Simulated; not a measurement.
# RuB₂: electron bands, by element

RuB₂ (space group Pmmn, No. 59), with a = 2.865 Å, b = 4.645 Å and c = 4.045 Å. An r²SCAN calculation by the program (a plane-wave cutoff of 500 eV and 14 × 8 × 10 k-points). The size of the dots shows how much of each state lies on each element, as shares of the weight projected on atoms.

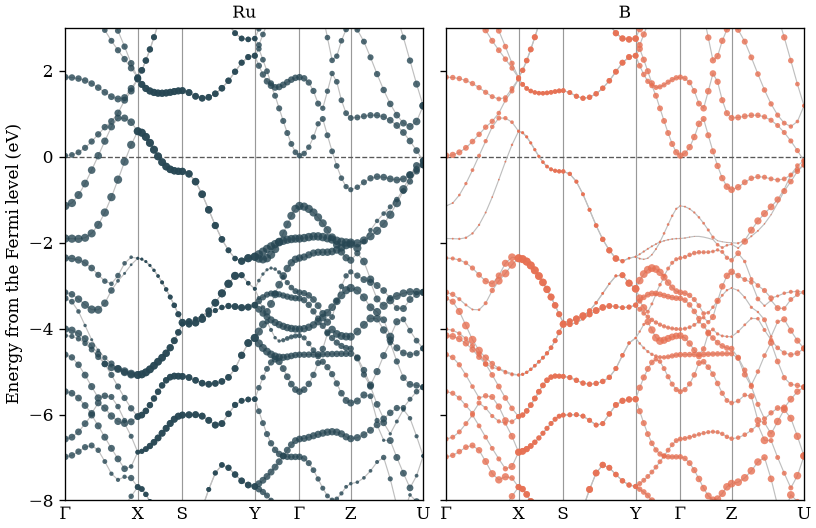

Within 0.3 eV of the Fermi level the states on these lines have 66 % of their weight on Ru and 34 % on B. Spin–orbit coupling isn't included.

The run (SCF, bands and DOS, r2SCAN, B2Ru, 6 atoms, k-mesh 14×8×10, cutoff 500 eV, dense mesh 20×12×14) took 19 s on 4 threads of Intel Xeon Platinum 8581C at 2.10GHz (Emerald Rapids), shared host.
